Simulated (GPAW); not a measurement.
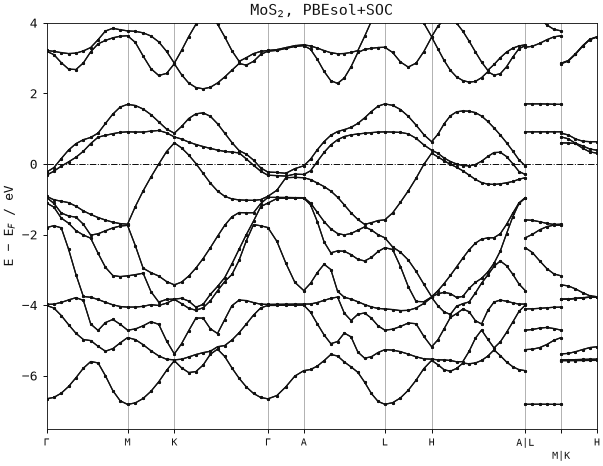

Band structure. Energies are counted from the Fermi level.

System: CdI2-type MoS2, space group P-3m1 (No. 164), 3 atoms in the cell.

```cif
data_structure
_symmetry_space_group_name_H-M 'P 1'
_symmetry_Int_Tables_number 1
_cell_length_a 3.2275
_cell_length_b 3.2275
_cell_length_c 6.3125
_cell_angle_alpha 90.000
_cell_angle_beta 90.000
_cell_angle_gamma 120.000
_cell_volume 56.94
loop_
_atom_site_label
_atom_site_type_symbol
_atom_site_fract_x
_atom_site_fract_y
_atom_site_fract_z
_atom_site_occupancy
Mo1 Mo 0.00000 0.00000 0.50000 1
S1 S 0.66667 0.33333 0.74468 1
S2 S 0.33333 0.66667 0.25532 1
```

Method: PBEsol, PAW data sets generated in the run's folder for this functional, spin-orbit coupling, no magnetisation, 9×9×4 k mesh, 600 eV cutoff, Fermi-Dirac smearing of 0.05 eV (GPAW).

Q: Metal, semiconductor or insulator?

A: A metal: 6 spinor bands cross the Fermi level along this path (the two partners of a degenerate pair count as two).

Q: Which levels at L lie nearest to the Fermi level?

A: At L the nearest levels lie 1.58 eV below and 0.91 eV above the Fermi level.

Spin-orbit coupling was added after a scalar SCF, so levels and gaps hold it while energy, forces, pressure and moments don't. This program's spin-orbit splittings come out too wide for heavy elements. The k mesh is thin for a metal, so its Fermi level is uncertain. The cell is at −4 GPa in this functional. The usual form of MoS2 is the layered 2H or 3R polytype. Bands are joined in order of energy, so crossings between the computed points show as kinks or gaps.

Cost: the PBEsol band structure behind this (3 atoms in its input) took 88 s on one thread of Arm Neoverse V1. The host was shared, so the time is rough.
